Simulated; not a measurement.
# A wrong correction and its price: V_Li in Li₂O

A Li vacancy (V_Li) in Li₂O (Fm3̄m), in a supercell of 48 atoms, by PBEsol. The same total energies are turned into formation energies twice: with the image charges screened by the host's static dielectric constant, and with no screening of the image charge.

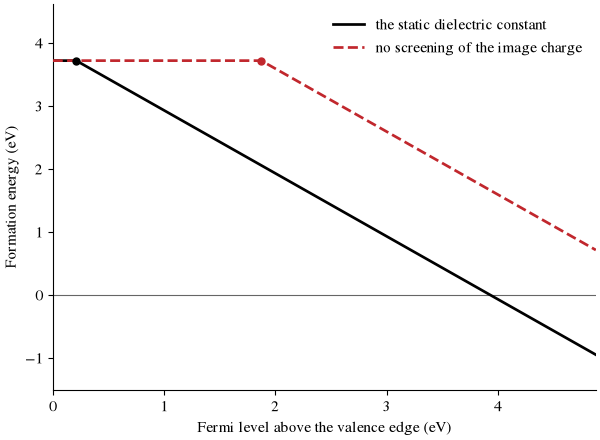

| charge state | static dielectric constant (eV) | no screening of the image charge (eV) | difference (eV) |
| --- | --- | --- | --- |
| 0 | 3.71 | 3.71 | 0.00 |
| −1 | 3.93 | 5.59 | 1.66 |

The image correction then takes the full Coulomb energy of point charges in vacuum; the state −1 shifts up by 1.66 eV, while the neutral one stays. ε(0/−1) moves from 0.21 to 1.87 eV above the valence edge. Energies are for the Fermi level at the valence edge, with pure elements as references.

Unless a measurement is named, the values are calculated.

Measured cost of this study's runs, whether or not they are used above, all on 4 threads of Arm Neoverse V2, shared host:

| run | level | formula | atoms | charge | k-mesh | cutoff | runs | wall time |
| --- | --- | --- | --- | --- | --- | --- | --- | --- |
| SCF | PBEsol | Li31O16 | 47 | -1 | 1×1×1 | 420 eV | 1 | 1.5 s |
| SCF | PBEsol, spin-polarised | Li31O16 | 47 | 0 | 1×1×1 | 420 eV | 1 | 3.2 s |
| SCF | PBEsol | Li2O | 48 | 0 | 1×1×1 | 420 eV | 3 | 1.9 to 2.2 s each |
| SCF and bands | PBEsol | Li2O | 3 | 0 | 10×10×10 | 420 eV | 3 | 0.75 to 0.78 s each |
| relaxation of atoms | PBEsol | Li31O16 | 47 | -1 | 1×1×1 | 420 eV | 1 | 4.8 s |
| relaxation of atoms | PBEsol, spin-polarised | Li31O16 | 47 | 0 | 1×1×1 | 420 eV | 1 | 32 s |
| SCF, from a saved state | PBEsol | Li31O16 | 47 | -1 | 1×1×1 | 420 eV | 2 | 3.6 to 4 s each |
| SCF and fields at the nuclei, from a saved state | PBEsol, spin-polarised | Li31O16 | 47 | 0 | 1×1×1 | 420 eV | 1 | 17 s |
| place-levels (post-processing) | PBEsol | Li31O16 | 47 | 0 | – | – | 1 | 0.14 s |
| place-levels (post-processing) (altered settings) | PBEsol | Li31O16 | 47 | 0 | – | – | 1 | 0.14 s |

Each time is that of one step. Some steps read the files of earlier runs, which need not all be listed here.
